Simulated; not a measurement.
# C2H4FSi (charge +1): geometry relaxation

- system: C2H4FSi, charge +1
- method: RKS PBE-D4/def2-SVP

Figures and captions count atoms from 1; the log counts them from 0 in places.

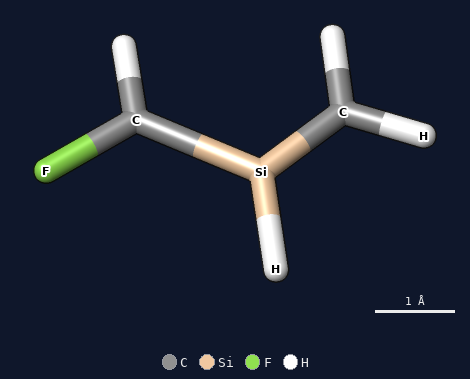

**Figure 1.** The input geometry (stick view, seen at a tilt).

## The input
```yaml
crystal:
  periodic: [false, false, false]
  atoms:
    - {symbol: C, position_ang: [-0.336166, 1.274898, 0.099681]}
    - {symbol: C, position_ang: [0.104457, -1.322160, 0.144781]}
    - {symbol: Si, position_ang: [0.408962, 0.312286, -0.474374]}
    - {symbol: F, position_ang: [0.771322, -2.395784, -0.329690]}
    - {symbol: H, position_ang: [-0.240040, 2.316273, -0.195860]}
    - {symbol: H, position_ang: [-1.066431, 1.070903, 0.880259]}
    - {symbol: H, position_ang: [1.358681, 0.592109, -1.492280]}
    - {symbol: H, position_ang: [-0.601736, -1.542215, 0.904035]}
basis:
  gaussian: {orbitals: def2-SVP}
total_charge: 1
hamiltonian: {xc: pbe, dispersion: d4}
relax: {f_tol: 0.03, max_steps: 250}
```

Run as:
```bash
dft run in.yaml --threads 2 --pin off --events-out ev --progress --plain --max-ram 4352MiB
```

## The program's output
```
Functional definition: PBE
  name "PBE"
  cite "Perdew, Burke & Ernzerhof, Phys. Rev. Lett. 77, 3865 (1996) doi:10.1103/PhysRevLett.77.3865"
  parent pbe
  parameter kappa = 0.804
  parameter beta = 0.06672455060314922
  exchange = pbe_x(kappa = kappa, mu = beta*pi^2/3)
  correlation = pbe_c(beta = beta)
892 factors; their error is unknown
mean field evaluation 1: about -12681.4738 eV, gradient 9.2e1 eV
mean field evaluation 2: about -12603.2521 eV, gradient 1.4e2 eV
mean field evaluation 4: about -12699.0750 eV, gradient 3.3e1 eV
mean field evaluation 8: about -12701.9584 eV, gradient 8.2e-1 eV
mean field evaluation 16: about -12701.8962 eV, gradient 2.4e-4 eV
mean field -12701.89619744 eV, -466.7860756015 hartree, gradient 5.5e-5 eV, S^2 0.000000; 0 other end points of the search recorded, 0 dependent functions left out
the calculation of the forces begins
reference -12701.89622594 eV, -466.7860766489 hartree; 19, 19 occupied and 61, 61 virtual orbitals, 892 factors
relax step   1: F+E_penalty+E_count = -12702.02354550 eV  Δ(F+E_penalty+E_count) = +0.000e0 eV  max|allowed force component| = 2.199e1 eV/Å  Δτ_max = 0.0000 Å  (30 SCF iters, accepted)
these checks for a lower state are left out or cut short: starts, cluster_reference, orbital_swaps, neighbouring_geometries, increment
892 factors; their error is unknown
mean field -12705.97281394 eV, -466.9358884945 hartree, gradient 2.2e-5 eV, S^2 0.000000; 0 other end points of the search recorded, 0 dependent functions left out
the calculation of the forces begins
reference -12705.97284302 eV, -466.9358895633 hartree; 19, 19 occupied and 61, 61 virtual orbitals, 892 factors
relax step   2: F+E_penalty+E_count = -12706.09733331 eV  Δ(F+E_penalty+E_count) = -4.074e0 eV  max|allowed force component| = 7.602e0 eV/Å  Δτ_max = 0.1503 Å  (39 SCF iters, accepted)
these checks for a lower state are left out or cut short: starts, cluster_reference, orbital_swaps, neighbouring_geometries, increment
892 factors; their error is unknown
mean field evaluation 32: about -12707.0725 eV, gradient 1.6e-1 eV
mean field -12707.07251108 eV, -466.9763016191 hartree, gradient 6.0e-6 eV, S^2 0.000000; 0 other end points of the search recorded, 0 dependent functions left out
the calculation of the forces begins
reference -12707.07254006 eV, -466.9763026840 hartree; 19, 19 occupied and 61, 61 virtual orbitals, 892 factors
relax step   3: F+E_penalty+E_count = -12707.19505334 eV  Δ(F+E_penalty+E_count) = -1.098e0 eV  max|allowed force component| = 1.605e0 eV/Å  Δτ_max = 0.2000 Å  (37 SCF iters, accepted)
these checks for a lower state are left out or cut short: starts, cluster_reference, orbital_swaps, neighbouring_geometries, increment
892 factors; their error is unknown
mean field -12707.07465383 eV, -466.9763803638 hartree, gradient 1.5e-5 eV, S^2 0.000000; 0 other end points of the search recorded, 0 dependent functions left out
the calculation of the forces begins
reference -12707.07468304 eV, -466.9763814371 hartree; 19, 19 occupied and 61, 61 virtual orbitals, 892 factors
relax step   4: F+E_penalty+E_count = -12707.19749857 eV  Δ(F+E_penalty+E_count) = -2.445e-3 eV  max|allowed force component| = 8.252e-1 eV/Å  Δτ_max = 0.0818 Å  (30 SCF iters, accepted)
these checks for a lower state are left out or cut short: starts, cluster_reference, orbital_swaps, neighbouring_geometries, increment
892 factors; their error is unknown
mean field -12707.14431264 eV, -466.9789402778 hartree, gradient 1.0e-5 eV, S^2 0.000000; 0 other end points of the search recorded, 0 dependent functions left out
the calculation of the forces begins
reference -12707.14434191 eV, -466.9789413533 hartree; 19, 19 occupied and 61, 61 virtual orbitals, 892 factors
relax step   5: F+E_penalty+E_count = -12707.26699730 eV  Δ(F+E_penalty+E_count) = -6.950e-2 eV  max|allowed force component| = 7.706e-1 eV/Å  Δτ_max = 0.1003 Å  (30 SCF iters, accepted)
these checks for a lower state are left out or cut short: starts, cluster_reference, orbital_swaps, neighbouring_geometries, increment
892 factors; their error is unknown
mean field -12707.16383879 eV, -466.9796578504 hartree, gradient 2.7e-5 eV, S^2 0.000000; 0 other end points of the search recorded, 0 dependent functions left out
the calculation of the forces begins
reference -12707.16386802 eV, -466.9796589246 hartree; 19, 19 occupied and 61, 61 virtual orbitals, 892 factors
relax step   6: F+E_penalty+E_count = -12707.28663040 eV  Δ(F+E_penalty+E_count) = -1.963e-2 eV  max|allowed force component| = 1.896e-1 eV/Å  Δτ_max = 0.0282 Å  (31 SCF iters, accepted)
these checks for a lower state are left out or cut short: starts, cluster_reference, orbital_swaps, neighbouring_geometries, increment
892 factors; their error is unknown
mean field evaluation 64: about -12707.1657 eV, gradient 2.6e-5 eV
mean field -12707.16573829 eV, -466.9797276560 hartree, gradient 2.6e-5 eV, S^2 0.000000; 0 other end points of the search recorded, 0 dependent functions left out
the calculation of the forces begins
reference -12707.16576753 eV, -466.9797287302 hartree; 19, 19 occupied and 61, 61 virtual orbitals, 892 factors
relax step   7: F+E_penalty+E_count = -12707.28857424 eV  Δ(F+E_penalty+E_count) = -1.944e-3 eV  max|allowed force component| = 9.422e-2 eV/Å  Δτ_max = 0.0129 Å  (31 SCF iters, accepted)
these checks for a lower state are left out or cut short: starts, cluster_reference, orbital_swaps, neighbouring_geometries, increment
892 factors; their error is unknown
mean field -12707.16670983 eV, -466.9797633595 hartree, gradient 2.6e-5 eV, S^2 0.000000; 0 other end points of the search recorded, 0 dependent functions left out
the calculation of the forces begins
reference -12707.16673907 eV, -466.9797644340 hartree; 19, 19 occupied and 61, 61 virtual orbitals, 892 factors
relax step   8: F+E_penalty+E_count = -12707.28954876 eV  Δ(F+E_penalty+E_count) = -9.745e-4 eV  max|allowed force component| = 6.071e-2 eV/Å  Δτ_max = 0.0149 Å  (31 SCF iters, accepted)
these checks for a lower state are left out or cut short: starts, cluster_reference, orbital_swaps, neighbouring_geometries, increment
892 factors; their error is unknown
mean field -12707.16708603 eV, -466.9797771844 hartree, gradient 2.6e-5 eV, S^2 0.000000; 0 other end points of the search recorded, 0 dependent functions left out
the calculation of the forces begins
reference -12707.16711529 eV, -466.9797782595 hartree; 19, 19 occupied and 61, 61 virtual orbitals, 892 factors
relax step   9: F+E_penalty+E_count = -12707.28986836 eV  Δ(F+E_penalty+E_count) = -3.196e-4 eV  max|allowed force component| = 3.844e-2 eV/Å  Δτ_max = 0.0096 Å  (31 SCF iters, accepted)
these checks for a lower state are left out or cut short: starts, cluster_reference, orbital_swaps, neighbouring_geometries, increment
892 factors; their error is unknown
mean field -12707.16729548 eV, -466.9797848817 hartree, gradient 2.6e-5 eV, S^2 0.000000; 0 other end points of the search recorded, 0 dependent functions left out
the calculation of the forces begins
reference -12707.16732475 eV, -466.9797859574 hartree; 19, 19 occupied and 61, 61 virtual orbitals, 892 factors
relax step  10: F+E_penalty+E_count = -12707.29001710 eV  Δ(F+E_penalty+E_count) = -1.487e-4 eV  max|allowed force component| = 2.773e-2 eV/Å  Δτ_max = 0.0079 Å  (32 SCF iters, accepted)
892 factors; their error is unknown
mean field evaluation 96: about -12707.2305 eV, gradient 2.1e-1 eV
```

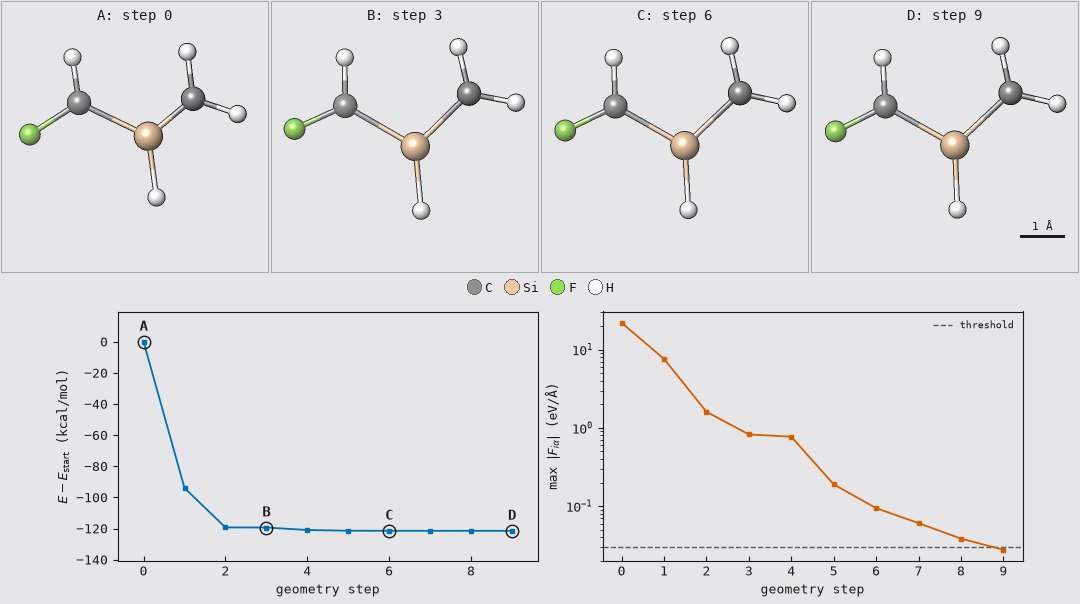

**Figure 2.** Frames of the relaxation (ball-and-stick view, seen at a tilt) above the curves, on which the letters mark them (the first geometry is step 0 here and step 1 in the log).

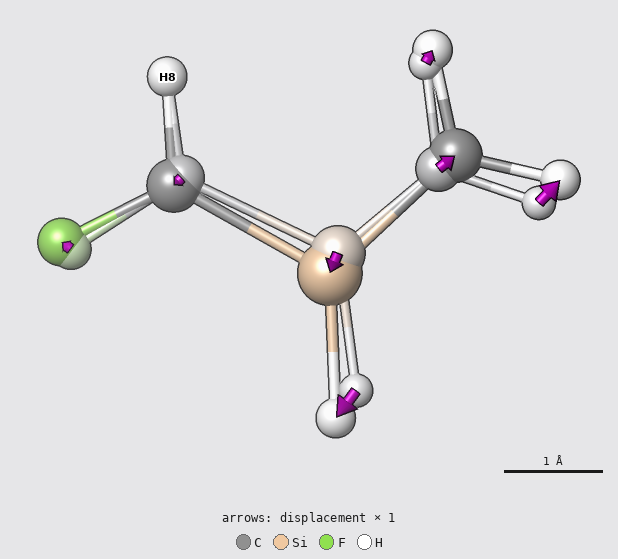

**Figure 3.** Start (faint) and end (solid) with the displacements as pink arrows, at true length (ball-and-stick view, seen at a tilt). The two geometries are laid on each other by the best rigid fit. Over 9 geometry steps the energy falls by 121.4 kcal/mol. Largest force component: 22 eV/Å at the start, 0.028 eV/Å at the end. The largest move after the best rigid fit is that of H7, 0.35 Å. Largest moves by element: H 0.35 Å, Si 0.22 Å, C 0.22 Å, F 0.12 Å. Among the contacts that change: C1–Si3 1.346 → 1.763 Å, Si3–H7 1.420 → 1.483 Å, C2–F4 1.350 → 1.288 Å, C2–Si3 1.774 → 1.834 Å. Among the angles that change: C1–Si3–H7 122.4° → 130.8°, C1–Si3–C2 114.5° → 107.6°, Si3–C1–H5 121.4° → 124.0°. (Atoms are counted from 1 in the order of the input.)

```
mean field -12707.16729548 eV, -466.9797848817 hartree, gradient 2.6e-5 eV, S^2 0.000000; 1 other end points of the search recorded, 0 dependent functions left out
the calculation of the forces begins
reference -12707.16732475 eV, -466.9797859574 hartree; 19, 19 occupied and 61, 61 virtual orbitals, 892 factors
Total energy: -12707.29004637 eV, -466.9842958935 hartree
Atom 0 at    -0.453948     1.436581     0.189269 Å, force     0.020643    -0.016096    -0.019606 eV/Å
Atom 1 at     0.167896    -1.398104     0.092505 Å, force     0.000113    -0.027734     0.004247 eV/Å
Atom 2 at     0.561036     0.244803    -0.622541 Å, force    -0.005892     0.021068     0.008483 eV/Å
Atom 3 at     0.739857    -2.493632    -0.269756 Å, force    -0.005579     0.013502     0.000524 eV/Å
Atom 4 at    -0.431290     2.519566    -0.030156 Å, force    -0.004747     0.002491     0.002927 eV/Å
Atom 5 at    -1.171713     1.131473     0.972302 Å, force    -0.004249     0.003288     0.003551 eV/Å
Atom 6 at     1.583402     0.405942    -1.685017 Å, force    -0.000763     0.003075    -0.001194 eV/Å
Atom 7 at    -0.596191    -1.540320     0.889946 Å, force     0.000474     0.000405     0.001068 eV/Å
Dipole moment:    -0.184551     0.411398     0.106032 e Å
```

## Trajectory as extended XYZ (Å, eV, eV/Å), 10 frames, from step=1 to step=10
```
8
Properties=species:S:1:pos:R:3:forces:R:3 step=1 energy=-12702.02355
C    -0.3362    1.2749    0.0997  -17.7498  21.9941  13.8527
C     0.1045   -1.3222    0.1448    2.5585  -3.5040  -1.9366
Si    0.4090    0.3123   -0.4744   17.6562 -20.7101 -14.0005
F     0.7713   -2.3958   -0.3297   -1.5586   2.0919   1.1882
H    -0.2400    2.3163   -0.1959   -0.3221   0.7001   0.1941
H    -1.0664    1.0709    0.8803   -0.4834   0.5266   0.3910
H     1.3587    0.5921   -1.4923    1.1625  -0.3605  -1.1124
H    -0.6017   -1.5422    0.9040   -1.2633  -0.7381   1.4235
8
Properties=species:S:1:pos:R:3:forces:R:3 step=2 energy=-12706.09733
C    -0.3925    1.3739    0.1382   -6.2864   7.6019   4.9421
C     0.1410   -1.3915    0.1207    0.7595  -1.5207  -0.4835
Si    0.4530    0.2849   -0.5139    6.4797  -7.1777  -5.2190
F     0.7759   -2.4474   -0.3245   -0.6080   0.9954   0.4294
H    -0.3084    2.4291   -0.1478   -0.0949   0.3314   0.0336
H    -1.1331    1.1898    0.9255   -0.2190   0.1351   0.1968
H     1.4511    0.5017   -1.5690    0.2798  -0.2374  -0.2392
H    -0.5879   -1.6341    0.9075   -0.3108  -0.1280   0.3398
8
Properties=species:S:1:pos:R:3:forces:R:3 step=3 energy=-12707.19505
C    -0.4476    1.3962    0.1899    0.0359   0.0034  -0.0355
C     0.1601   -1.4192    0.1069    0.4590   0.8282  -0.6301
Si    0.5851    0.2835   -0.6489   -0.0114  -1.6048   0.3164
F     0.6904   -2.5472   -0.2170   -0.1213   0.3027   0.0677
H    -0.4051    2.4544   -0.0515   -0.1405   0.7150   0.0059
H    -1.1535    1.0908    0.9632   -0.3035  -0.0685   0.3224
H     1.5833    0.5444   -1.7128    0.0472  -0.1346  -0.0211
H    -0.6135   -1.4965    0.9068    0.0345  -0.0414  -0.0258
8
Properties=species:S:1:pos:R:3:forces:R:3 step=4 energy=-12707.19750
C    -0.3833    1.4195    0.2346   -0.6478  -0.0577  -0.4726
C     0.1238   -1.4165    0.0594    0.6554   0.8252   0.2932
Si    0.5630    0.2507   -0.6617    0.0095  -0.6045   0.1025
F     0.7343   -2.5149   -0.1912   -0.1388  -0.1925  -0.2626
H    -0.4642    2.4808   -0.0379    0.2983   0.3138   0.1836
H    -1.1466    1.0894    0.9529   -0.0325  -0.0703   0.2830
H     1.5894    0.4886   -1.7074   -0.0016  -0.1314  -0.0045
H    -0.6172   -1.4914    0.8877   -0.1425  -0.0825  -0.1226
8
Properties=species:S:1:pos:R:3:forces:R:3 step=5 energy=-12707.26700
C    -0.4573    1.4230    0.1670   -0.1531   0.6281   0.4134
C     0.1803   -1.4022    0.0948   -0.3524   0.0390   0.0429
Si    0.5552    0.2286   -0.6485    0.0694   0.1998  -0.0624
F     0.7526   -2.5074   -0.2211    0.1289  -0.0784  -0.0249
H    -0.4297    2.5408    0.0070    0.0138  -0.7706  -0.0567
H    -1.1567    1.1193    0.9840    0.1842   0.0253  -0.3223
H     1.5821    0.4253   -1.7043   -0.0290  -0.0511   0.0275
H    -0.6275   -1.5211    0.8577    0.1383   0.0079  -0.0174
8
Properties=species:S:1:pos:R:3:forces:R:3 step=6 energy=-12707.28663
C    -0.4476    1.4222    0.1839   -0.1311   0.1896   0.1240
C     0.1680   -1.4012    0.0886   -0.0592   0.1705   0.0247
Si    0.5585    0.2402   -0.6456    0.0393  -0.0944  -0.0018
F     0.7420   -2.5061   -0.2288    0.0377  -0.0404  -0.0431
H    -0.4246    2.5157   -0.0046    0.0265  -0.1514  -0.0196
H    -1.1675    1.1134    0.9674    0.0539  -0.0091  -0.0664
H     1.5822    0.4355   -1.7021   -0.0043  -0.0437   0.0075
H    -0.6119   -1.5133    0.8777    0.0374  -0.0212  -0.0254
8
Properties=species:S:1:pos:R:3:forces:R:3 step=7 energy=-12707.28857
C    -0.4470    1.4253    0.1888   -0.0942   0.0636   0.0465
C     0.1687   -1.3980    0.0902   -0.0426   0.0941   0.0117
Si    0.5590    0.2423   -0.6395    0.0459  -0.0639  -0.0080
F     0.7401   -2.5012   -0.2406    0.0252  -0.0268  -0.0272
H    -0.4254    2.5125   -0.0108    0.0212  -0.0078  -0.0157
H    -1.1715    1.1160    0.9650    0.0230  -0.0127  -0.0058
H     1.5817    0.4262   -1.6982    0.0025  -0.0246   0.0030
H    -0.6065   -1.5167    0.8816    0.0191  -0.0219  -0.0045
8
Properties=species:S:1:pos:R:3:forces:R:3 step=8 energy=-12707.28955
C    -0.4526    1.4295    0.1885   -0.0022  -0.0183   0.0087
C     0.1672   -1.3958    0.0896   -0.0070  -0.0021   0.0236
Si    0.5586    0.2439   -0.6327    0.0251  -0.0092  -0.0138
F     0.7405   -2.4955   -0.2543    0.0013  -0.0006  -0.0121
H    -0.4255    2.5132   -0.0176   -0.0029   0.0607  -0.0157
H    -1.1725    1.1214    0.9678   -0.0125  -0.0094   0.0143
H     1.5833    0.4140   -1.6913    0.0008  -0.0035  -0.0043
H    -0.5998   -1.5244    0.8866   -0.0026  -0.0176  -0.0008
8
Properties=species:S:1:pos:R:3:forces:R:3 step=9 energy=-12707.28987
C    -0.4529    1.4337    0.1901    0.0151  -0.0260  -0.0217
C     0.1689   -1.3961    0.0923   -0.0172  -0.0384   0.0013
Si    0.5602    0.2445   -0.6267    0.0095   0.0219   0.0024
F     0.7400   -2.4940   -0.2638   -0.0011   0.0144   0.0018
H    -0.4291    2.5167   -0.0249   -0.0049   0.0320  -0.0029
H    -1.1728    1.1267    0.9701   -0.0064  -0.0010   0.0138
H     1.5830    0.4079   -1.6881    0.0012   0.0038  -0.0017
H    -0.5983   -1.5331    0.8876    0.0038  -0.0067   0.0071
8
Properties=species:S:1:pos:R:3:forces:R:3 step=10 energy=-12707.29002
C    -0.4539    1.4366    0.1893    0.0206  -0.0161  -0.0196
C     0.1679   -1.3981    0.0925    0.0001  -0.0277   0.0042
Si    0.5610    0.2448   -0.6225   -0.0059   0.0211   0.0085
F     0.7399   -2.4936   -0.2698   -0.0056   0.0135   0.0005
H    -0.4313    2.5196   -0.0302   -0.0047   0.0025   0.0029
H    -1.1717    1.1315    0.9723   -0.0042   0.0033   0.0036
H     1.5834    0.4059   -1.6850   -0.0008   0.0031  -0.0012
H    -0.5962   -1.5403    0.8899    0.0005   0.0004   0.0011
```

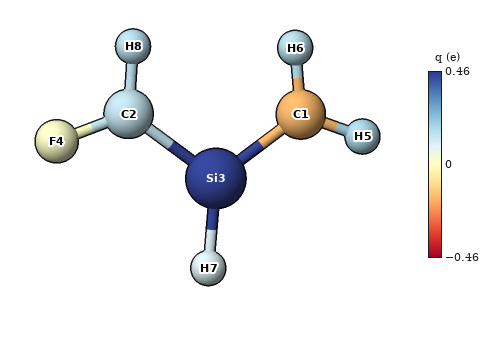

**Figure 4.** Mulliken charges, as the colour of each atom (ball-and-stick view, seen at a tilt; atoms are numbered from 1 in the order of the input). By element: C −0.16 to +0.14, Si +0.43, F +0.01 and H +0.09 to +0.17 e.

## Key numbers

| quantity | value |
| --- | --- |
| outcome | converged |
| total energy | −12707.2900 eV |
| mean-field energy | −12707.1673 eV |
| dispersion energy | −0.1227 eV |
| SCF solution under orbital rotations | stable |
| largest force (length of the vector) at the end | 0.033 eV/Å |
| hardware | 2 threads of AMD EPYC, 23 GiB of memory available, shared host |
| wall time | 10 s (CPU time 18 s) |
| peak memory | 0.16 GiB |
